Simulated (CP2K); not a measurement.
**O3 (SMILES O=[O+][O-]): PBE0/TZV2P-MOLOPT-PBE0-GTH (core potential)**

Aim: the vertical singlet–triplet gap of O3 at PBE0/TZV2P-MOLOPT-PBE0-GTH (core potential), from 2 runs. 

The calculation is run with CP2K 2026.2.

6 further runs of the same task are left out: 4 that didn't finish, 2 set aside as unsound or not needed.

**Experimental background.**

NIST CCCBDB quotes, for the gas: dipole moment 0.53 D.

The results are compared with them further down.

### 1 Starting point

O3 has 3 atoms, charge 0, and is taken as a singlet. SMILES: `O=[O+][O-]`. Geometry: relaxed at PBE0-D4/def2-TZVP.

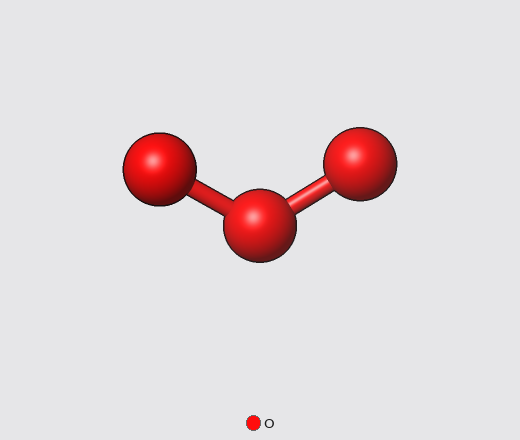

Viewed from a chosen angle; oxygen red.

### 2 A single-point energy at PBE0/TZV2P-MOLOPT-PBE0-GTH (core potential)

The input, mol.inp:

```
&FORCE_EVAL
    METHOD QUICKSTEP
    &DFT
        BASIS_SET_FILE_NAME BASIS_MOLOPT_UZH
        BASIS_SET_FILE_NAME BASIS_ADMM_UZH
        POTENTIAL_FILE_NAME POTENTIAL_UZH
        CHARGE 0
        MULTIPLICITY 1
        # Quickstep
        &QS
            METHOD GPW
            EPS_DEFAULT 1.0E-10
        &END QS
        # plane-wave cutoff in Ry
        &MGRID
            CUTOFF 400
            REL_CUTOFF 50
            NGRIDS 4
        &END MGRID
        &POISSON
            PERIODIC NONE
            POISSON_SOLVER MULTIPOLE
        &END POISSON
        &SCF
            SCF_GUESS ATOMIC
            EPS_SCF 1.0E-06
            MAX_SCF 100
            ADDED_MOS 5
            &DIAGONALIZATION
                ALGORITHM STANDARD
            &END DIAGONALIZATION
            &MIXING
                METHOD DIRECT_P_MIXING
                ALPHA 0.4
            &END MIXING
        &END SCF
        # exchange and correlation
        &XC
            &XC_FUNCTIONAL
                &PBE
                    SCALE_X 0.75
                    SCALE_C 1.0
                &END PBE
            &END XC_FUNCTIONAL
            &HF
                FRACTION 0.25
                &SCREENING
                    EPS_SCHWARZ 1.0E-09
                    SCREEN_ON_INITIAL_P F
                &END SCREENING
                &INTERACTION_POTENTIAL
                    POTENTIAL_TYPE COULOMB
                &END INTERACTION_POTENTIAL
                &MEMORY
                    MAX_MEMORY 1050
                &END MEMORY
            &END HF
        &END XC
        &AUXILIARY_DENSITY_MATRIX_METHOD
            ADMM_TYPE ADMMS
            EXCH_CORRECTION_FUNC PBEX
        &END AUXILIARY_DENSITY_MATRIX_METHOD
        &PRINT
            &MOMENTS
                PERIODIC F
                REFERENCE COM
                MAX_MOMENT 1
            &END MOMENTS
            &MO ON
                ENERGIES T
                OCCUPATION_NUMBERS T
                NDIGITS 6
                &EACH
                    QS_SCF 0
                &END EACH
                ADD_LAST NUMERIC
            &END MO
            &HIRSHFELD OFF
            &END HIRSHFELD
        &END PRINT
    &END DFT
    &SUBSYS
        &CELL
            ABC [angstrom] 8.5 8.4 7.7
            PERIODIC NONE
        &END CELL
        &COORD
            O      4.984250     3.505300     4.179800
            O      3.906650     3.723600     3.610900
            O      3.515750     4.894700     3.520200
        &END COORD
        &KIND O
            BASIS_SET ORB TZV2P-MOLOPT-PBE0-GTH-q6
            BASIS_SET AUX_FIT admm-tzp-q6
            POTENTIAL GTH-PBE0-q6
        &END KIND
    &END SUBSYS
&END FORCE_EVAL

&GLOBAL
    PROJECT_NAME mol
    RUN_TYPE ENERGY
    PRINT_LEVEL MEDIUM
&END GLOBAL
```

Command:

```console
$ OMP_NUM_THREADS=1 cp2k.psmp -i mol.inp -o mol.out
```

Log:

```text
CP2K| version string:                                       CP2K version 2026.2
[...]
 GLOBAL| Method name                                                        CP2K
[...]
 GLOBAL| Run type                                                         ENERGY
[...]
 DFT| Spin restricted Kohn-Sham (RKS) calculation                            RKS
 DFT| Multiplicity                                                             1
[...]
 DFT| Charge                                                                   0
[...]
 FUNCTIONAL| PBE:
 QS| Method:                                                                 GPW
[...]
 QS| Density cutoff [a.u.]:                                                200.0
[...]
 QS| Relative density cutoff [a.u.]:                                        25.0
[...]
                             - Atoms:                                          3
[...]
                             - Spherical basis functions:                     87
[...]
 Number of electrons:                                                         18
[...]
     1 P_Mix/Diag. 0.40E+00    1.4     0.98250025       -46.2826559640 -4.63E+01
[...]
    20 DIIS/Diag.  0.30E-06    1.3     0.00000079       -47.7530030866 -6.15E-12
  *** SCF run converged in    20 steps ***
[...]
  Overlap energy of the core charge distribution:               0.00000000061985
  Self energy of the core charge distribution:               -123.49001991549636
  Core Hamiltonian energy:                                     34.83457285941903
  Hartree energy:                                              51.08854974278234
  Exchange-correlation energy:                                 -7.84551498360284
  Hartree-Fock Exchange energy:                                -2.34059079028985
  Total energy:                                               -47.75300308656783
[...]
                     Mulliken Population Analysis
 #  Atom  Element  Kind  Atomic population                           Net charge
       1     O        1          6.131247                             -0.131247
       2     O        1          5.737555                              0.262445
       3     O        1          6.131198                             -0.131198
 # Total charge                             18.000000                 -0.000000
[...]
  Dipole moment [Debye]
    X= -0.3678982E+00 Y= -0.5109241E+00 Z= -0.2576126E+00  Total=      0.6802623
 ENERGY| Total FORCE_EVAL ( QS ) energy [hartree]            -47.753003086567830
[...]
```

It took 27 s on 1 thread of Arm Neoverse V1, shared host; peak memory 0.6 GiB.

### 3 The triplet, same level

The input, molecule.inp:

```
&GLOBAL
 PROJECT molecule
 RUN_TYPE ENERGY
 PRINT_LEVEL MEDIUM
&END
&FORCE_EVAL
 METHOD QUICKSTEP
 &DFT
  BASIS_SET_FILE_NAME BASIS_MOLOPT_UZH
  BASIS_SET_FILE_NAME BASIS_ADMM_UZH
  POTENTIAL_FILE_NAME POTENTIAL_UZH
  MULTIPLICITY 3
  SPIN_POLARIZED T
  &QS
   METHOD GPW
   EPS_DEFAULT 1.0E-10
  &END
  &MGRID
   CUTOFF 400
   REL_CUTOFF 50
   NGRIDS 4
  &END
  &POISSON
   PERIODIC NONE
   POISSON_SOLVER MULTIPOLE
  &END
  &SCF
   SCF_GUESS ATOMIC
   EPS_SCF 1.0E-06
   MAX_SCF 40
   &OT
    MINIMIZER CG
    PRECONDITIONER FULL_SINGLE_INVERSE
    LINESEARCH 3PNT
   &END
   &OUTER_SCF
    EPS_SCF 1.0E-06
    MAX_SCF 10
   &END
  &END
  &XC
   &XC_FUNCTIONAL
    &PBE
     SCALE_X 0.75
     SCALE_C 1.0
    &END
   &END
   &HF
    FRACTION 0.25
    &SCREENING
     EPS_SCHWARZ 1.0E-09
    &END
    &MEMORY
     MAX_MEMORY 1050
    &END
   &END
  &END
  &AUXILIARY_DENSITY_MATRIX_METHOD
   ADMM_TYPE ADMMS
   EXCH_CORRECTION_FUNC PBEX
  &END
  &PRINT
   &MOMENTS
    PERIODIC F
    REFERENCE COM
    MAX_MOMENT 1
   &END
   &MO_CUBES
    NLUMO 3
    NHOMO -1
    WRITE_CUBE F
   &END
   &HIRSHFELD OFF
   &END
  &END
 &END
 &SUBSYS
  &CELL
   ABC 8.5 8.4 7.7
   PERIODIC NONE
  &END
  &COORD
   O      4.984250     3.505300     4.179800
   O      3.906650     3.723600     3.610900
   O      3.515750     4.894700     3.520200
  &END
  &KIND O
   BASIS_SET ORB TZV2P-MOLOPT-PBE0-GTH-q6
   BASIS_SET AUX_FIT admm-tzp-q6
   POTENTIAL GTH-PBE0-q6
  &END
 &END
&END
```

Command:

```console
$ OMP_NUM_THREADS=1 cp2k.psmp molecule.inp > molecule.out
```

Log:

```text
CP2K| version string:                                       CP2K version 2026.2
[...]
 GLOBAL| Method name                                                        CP2K
[...]
 GLOBAL| Run type                                                         ENERGY
[...]
 DFT| Spin unrestricted (spin-polarized) Kohn-Sham calculation               UKS
 DFT| Multiplicity                                                             3
[...]
 DFT| Charge                                                                   0
[...]
 FUNCTIONAL| PBE:
 QS| Method:                                                                 GPW
[...]
 QS| Density cutoff [a.u.]:                                                200.0
[...]
 QS| Relative density cutoff [a.u.]:                                        25.0
[...]
                             - Atoms:                                          3
[...]
                             - Spherical basis functions:                     87
[...]
 Number of electrons:                                                         10
[...]
     1 OT CG       0.64E-01    3.3     0.09135333       -46.2844971469 -4.63E+01
[...]
    21 OT CG       0.20E+00    3.1     0.00000087       -47.7077914407 -6.78E-10
  *** SCF run converged in    21 steps ***
[...]
  Overlap energy of the core charge distribution:               0.00000000061985
  Self energy of the core charge distribution:               -123.49001991549636
  Core Hamiltonian energy:                                     35.21748120077621
  Hartree energy:                                              50.85109702511734
  Exchange-correlation energy:                                 -7.90762961688363
  Hartree-Fock Exchange energy:                                -2.37872013483312
  Total energy:                                               -47.70779144069972
[...]
                     Mulliken Population Analysis
 #  Atom  Element  Kind  Atomic population (alpha,beta) Net charge  Spin moment
       1     O        1         3.435541     2.647362    -0.082903     0.788179
       2     O        1         3.125195     2.723900     0.150905     0.401295
       3     O        1         3.439264     2.628738    -0.068002     0.810526
 # Total charge and spin       10.000000     8.000000    -0.000000     2.000000
[...]
  Dipole moment [Debye]
    X= -0.2141994E+00 Y= -0.2097491E+00 Z= -0.1480686E+00  Total=      0.3343657
[...]
 HOMO - LUMO gap [eV] :    3.546520
 ENERGY| Total FORCE_EVAL ( QS ) energy [hartree]            -47.707791440699722
[...]
```

Run time: 14 min. Hardware: 1 thread of Arm Neoverse V1, shared host; peak memory 0.79 GiB.

### 4 Summary of results

Level: PBE0/TZV2P-MOLOPT-PBE0-GTH (core potential).

| quantity | value |
| --- | --- |
| singlet: total energy | -47.75300 Eh |
| singlet: dipole moment | 0.68 D |
| singlet: HOMO energy | -9.62 eV |
| singlet: LUMO energy | -4.90 eV |
| singlet: HOMO–LUMO gap | 4.73 eV |
| triplet: total energy | -47.70779 Eh |
| triplet: dipole moment | 0.33 D |
| triplet: HOMO energy (highest over α and β) | -8.23 eV |
| triplet: LUMO energy (lowest over α and β) | -5.75 eV |
| triplet: ⟨S²⟩ | 2.010 |
| vertical energy of the triplet above the singlet | 1.230 eV |

In words: At this shape the triplet lies 1.23 eV (119 kJ/mol) above the singlet. At PBE0/TZV2P-MOLOPT-PBE0-GTH: The measured dipole moment is 0.53 D (NIST CCCBDB); the computed value is 0.15 D (28 %) too high.
